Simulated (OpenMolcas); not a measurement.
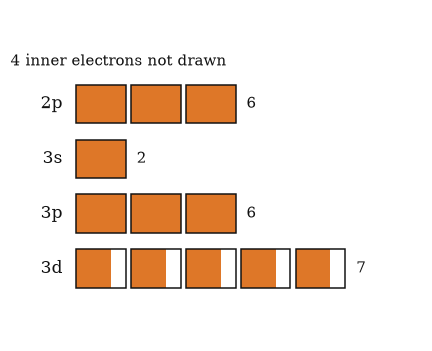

**Figure 1.** The outer shells of the leading configuration of the lowest level: a box for each of the 2l + 1 orbitals, shaded by the share of the shell that is filled, with the electron count at the right.

**Co²⁺: multiconfigurational calculation (part 1 of 2)**

- system: Co²⁺, among 3 point charges of −2 e at 2 Å, trigonal planar (D3h), whose field is part of the energies.
- method: state-averaged CASSCF, active space 7 electrons in the shell 3d, basis ANO-RCC-VTZP, DKH2 scalar Hamiltonian, spin-orbit coupling by RASSI with atomic mean-field integrals (OpenMolcas)

## Input
```
&GATEWAY
Coord
1

Co 0.0 0.0 0.0
Basis=ANO-RCC-VTZP
Group=NoSym
NoMove
AngMom=0.0 0.0 0.0
AMFI
XField
3 Angstrom 0
2.000000 0.000000 0.000000 -2.000000
-1.000000 1.732051 0.000000 -2.000000
-1.000000 -1.732051 0.000000 -2.000000
&SEWARD
&RASSCF
FileOrb=start.orb
Symmetry=1
Spin=4
nActEl=7 0 0
Inactive=9
Ras2=5
CIRoot=10 10 1
SDav=10
CIMx=300
Iter=120 100
PrWF=0.3
OrbListing=Nothing
MaxOrb=0
>>> COPY $Project.JobIph JOB001
&RASSCF
FileOrb=start.orb
Symmetry=1
Spin=2
nActEl=7 0 0
Inactive=9
Ras2=5
CIRoot=40 40 1
SDav=40
CIMx=300
Iter=120 100
PrWF=0.3
OrbListing=Nothing
MaxOrb=0
>>> COPY $Project.JobIph JOB002
&RASSI
NrOfJobIphs=2 10 40
1 2 3 4 5 6 7 8 9 10
1 2 3 4 5 6 7 8 9 10 11 12 13 14 15 16 17 18 19 20 21 22 23 24 25 26 27
28 29 30 31 32 33 34 35 36 37 38 39 40
IphNames
JOB001
JOB002
EJob
SpinOrbit
DIPRint=1.0
SOCoupling=1000.0
Subsets=2
Property=9
'ANGMOM' 1 'ANGMOM' 2 'ANGMOM' 3 'MLTPL  1' 1 'MLTPL  1' 2 'MLTPL  1' 3
'AMFI' 1 'AMFI' 2 'AMFI' 3
SOProperty=3
'ANGMOM' 1 'ANGMOM' 2 'ANGMOM' 3
```

The file start.orb holds starting orbitals from an earlier step. A driver script formed the levels outside the program, from RASSI's spin-orbit matrix and the active-space energies, averaged over the components of each term or state.

Hardware: 1 CPU thread, shared host.

## The program's output (extracts)
```
--- SEWARD ---
Basis set label: CO.ANO-RCC...6S5P3D2F1G.

      Electronic valence basis set:
      ------------------
      Associated Effective Charge  27.000000 au
      Associated Actual Charge     27.000000 au
      Nuclear Model: Point charge

      Shell  nPrim  nBasis  Cartesian Spherical Contaminant
         s      21       6        X
         p      15       5        X
         d      10       3                 X
         f       6       2                 X
         g       4       1                 X
                  Relativistic Douglas-Kroll-Hess integrals:
                    - DKH order of Hamiltonian: 2
                    - DKH order of Properties : 0
                  Atomic mean-field integrals
--- RASSCF ---
Wave function specifications:
      -----------------------------

      Number of closed shell electrons          18
      Number of electrons in active shells       7
      Max number of holes in RAS1 space          0
      Max nr of electrons in RAS3 space          0
      Number of inactive orbitals                9
      Number of active orbitals                  5
      Number of secondary orbitals              45
      Spin quantum number                      1.5
      State symmetry                             1
Orbital specifications:
      -----------------------

      Symmetry species                           1
                                                 a
      Frozen orbitals                            0
      Inactive orbitals                          9
      Active orbitals                            5
      RAS1 orbitals                              0
      RAS2 orbitals                              5
      RAS3 orbitals                              0
      Secondary orbitals                        45
      Deleted orbitals                           0
      Number of basis functions                 59
      Number of CSFs                            10
      Number of root(s) required                10
      Iter CI   SX   CI       RASSCF       Energy    max ROT     max BLB   max BLB  Level Ln srch  Step   QN
          iter iter root      energy       change     param      element    value   shift minimum  type update
 Nr of preliminary CI iterations:   1
      Total energies have been shifted. Add                -1000.00 au
        1   1   13    0  -394.10239186    0.00E+00  -8.89E-02   14  31 1  2.57E-01*  0.19   0.00    SX    NO
        2   1   13    0  -394.15020951   -4.78E-02* -4.70E-02    9  23 1  2.05E-01*  0.43   0.00    SX    NO
        3   1   13    0  -394.16839834   -1.82E-02* -3.03E-02    7  21 1 -1.19E-01*  0.25   0.00    SX    NO
        4   1   13    0  -394.17394798   -5.55E-03* -2.37E-02    9  23 1  8.57E-02*  0.37   0.00    SX    NO
        5   1   12    0  -394.17713911   -3.19E-03* -8.76E-03    7  21 1 -6.12E-02*  0.28   0.60    QN   YES
        6   1   11    0  -394.17984620   -2.71E-03*  4.64E-03   12  15 1 -4.85E-03*  0.31   1.03    QN   YES
        7   1   10    0  -394.17989784   -5.16E-05*  4.60E-03   12  15 1 -2.71E-03*  0.32   2.00    LS   YES
        8   1   10    0  -394.17991506   -1.72E-05* -9.26E-04    9  23 1  2.19E-03*  0.32   1.01    QN   YES
        9   1    9    0  -394.17991860   -3.54E-06* -1.69E-04    7  21 1  3.07E-04*  0.31   1.16    QN   YES
       10   1    8    0  -394.17991875   -1.47E-07* -5.90E-05   14  18 1 -6.56E-05   0.31   1.21    QN   YES
       11   1    7    0  -394.17991877   -1.42E-08*  1.56E-05    9  23 1 -2.70E-05   0.31   1.24    QN   YES
       12   1    4    0  -394.17991877   -1.07E-09  -1.99E-06    8  22 1 -4.96E-06   0.31   1.09    QN   YES
      Convergence after 12 iterations
       13   1    4    0  -394.17991877   -2.80E-11  -1.99E-06   13  30 1 -1.08E-06   0.31   1.09    QN   YES
      Natural orbitals and occupation numbers for root  1
      sym 1:   1.063028   1.936972   1.000000   1.936972   1.063028
      Natural orbitals and occupation numbers for root  2
      sym 1:   1.157838   1.842162   1.157838   1.842162   1.000000
      Natural orbitals and occupation numbers for root  3
      sym 1:   1.000000   1.842162   1.842162   1.157838   1.157838
::    RASSCF root number  1 Total energy:  -1394.21985765
::    RASSCF root number  2 Total energy:  -1394.21890572
::    RASSCF root number  3 Total energy:  -1394.21890572
::    RASSCF root number  4 Total energy:  -1394.20560147
::    RASSCF root number  5 Total energy:  -1394.20560147
::    RASSCF root number  6 Total energy:  -1394.19318167
::    RASSCF root number  7 Total energy:  -1394.19312713
::    RASSCF root number  8 Total energy:  -1394.13177336
::    RASSCF root number  9 Total energy:  -1394.13177336
::    RASSCF root number 10 Total energy:  -1394.08046012
--- RASSCF ---
Wave function specifications:
      -----------------------------

      Number of closed shell electrons          18
      Number of electrons in active shells       7
      Max number of holes in RAS1 space          0
      Max nr of electrons in RAS3 space          0
      Number of inactive orbitals                9
      Number of active orbitals                  5
      Number of secondary orbitals              45
      Spin quantum number                      0.5
      State symmetry                             1
Orbital specifications:
      -----------------------

      Symmetry species                           1
                                                 a
      Frozen orbitals                            0
      Inactive orbitals                          9
      Active orbitals                            5
      RAS1 orbitals                              0
      RAS2 orbitals                              5
      RAS3 orbitals                              0
      Secondary orbitals                        45
      Deleted orbitals                           0
      Number of basis functions                 59
      Number of CSFs                            40
      Number of root(s) required                40
      Iter CI   SX   CI       RASSCF       Energy    max ROT     max BLB   max BLB  Level Ln srch  Step   QN
          iter iter root      energy       change     param      element    value   shift minimum  type update
 Nr of preliminary CI iterations:   1
      Total energies have been shifted. Add                -1000.00 au
        1   1   12    0  -394.05916986    0.00E+00   5.13E-03   14  31 1 -1.45E-02*  0.31   0.00    SX    NO
        2   1   11    0  -394.05943008   -2.60E-04*  2.10E-03    7  23 1 -1.55E-02*  0.29   0.00    SX    NO
        3   1   11    0  -394.05948880   -5.87E-05* -1.98E-03    7  23 1  8.10E-03*  0.30   0.00    SX    NO
        4   1   11    0  -394.05951719   -2.84E-05* -1.36E-03    7  23 1 -6.87E-03*  0.29   0.00    SX    NO
        5   1   11    0  -394.05953220   -1.50E-05* -5.81E-04    7  23 1  4.93E-03*  0.30   0.57    LS   YES
        6   1    9    0  -394.05955111   -1.89E-05* -1.67E-04   12  15 1 -1.68E-04*  0.30   1.00    QN   YES
        7   1    7    0  -394.05955124   -1.27E-07* -1.74E-04   12  15 1 -9.20E-05   0.30   2.04    LS   YES
        8   1    8    0  -394.05955128   -4.46E-08* -2.35E-05    7  23 1  4.27E-05   0.30   1.00    QN   YES
        9   1    7    0  -394.05955129   -5.84E-09  -1.59E-05    7  23 1  1.83E-05   0.30   1.54    QN   YES
      Convergence after  9 iterations
       10   1    7    0  -394.05955129   -9.69E-10  -1.59E-05   14  18 1 -1.86E-06   0.30   1.54    QN   YES
      Natural orbitals and occupation numbers for root  1
      sym 1:   1.124290   1.124416   1.248817   1.751796   1.750681
      Natural orbitals and occupation numbers for root  2
      sym 1:   1.124318   1.124388   1.248817   1.750681   1.751796
      Natural orbitals and occupation numbers for root  3
      sym 1:   1.192801   1.192801   1.614397   1.500000   1.500000
::    RASSCF root number  1 Total energy:  -1394.13412765
::    RASSCF root number  2 Total energy:  -1394.13412765
::    RASSCF root number  3 Total energy:  -1394.13095475
::    RASSCF root number  4 Total energy:  -1394.13074624
::    RASSCF root number  5 Total energy:  -1394.12803857
::    RASSCF root number  6 Total energy:  -1394.12803857
::    RASSCF root number  7 Total energy:  -1394.12611493
::    RASSCF root number  8 Total energy:  -1394.12611493
::    RASSCF root number  9 Total energy:  -1394.12118325
::    RASSCF root number 10 Total energy:  -1394.12118325
::    RASSCF root number 11 Total energy:  -1394.11895766
::    RASSCF root number 12 Total energy:  -1394.11201681
::    RASSCF root number 13 Total energy:  -1394.11201681
::    RASSCF root number 14 Total energy:  -1394.10608703
::    RASSCF root number 15 Total energy:  -1394.10302147
::    RASSCF root number 16 Total energy:  -1394.10302147
::    RASSCF root number 17 Total energy:  -1394.09289231
::    RASSCF root number 18 Total energy:  -1394.08917581
::    RASSCF root number 19 Total energy:  -1394.08901400
::    RASSCF root number 20 Total energy:  -1394.08879662
::    RASSCF root number 21 Total energy:  -1394.08879662
::    RASSCF root number 22 Total energy:  -1394.07958661
::    RASSCF root number 23 Total energy:  -1394.07958661
::    RASSCF root number 24 Total energy:  -1394.07950554
::    RASSCF root number 25 Total energy:  -1394.07557578
::    RASSCF root number 26 Total energy:  -1394.07557578
::    RASSCF root number 27 Total energy:  -1394.07091218
::    RASSCF root number 28 Total energy:  -1394.07091218
::    RASSCF root number 29 Total energy:  -1394.01691534
::    RASSCF root number 30 Total energy:  -1394.01659865
```

(Continued in part 2.) Outcome of the run: converged.

Timing: the OpenMolcas run behind this took 13 s (wall time) on one thread (processor not recorded).
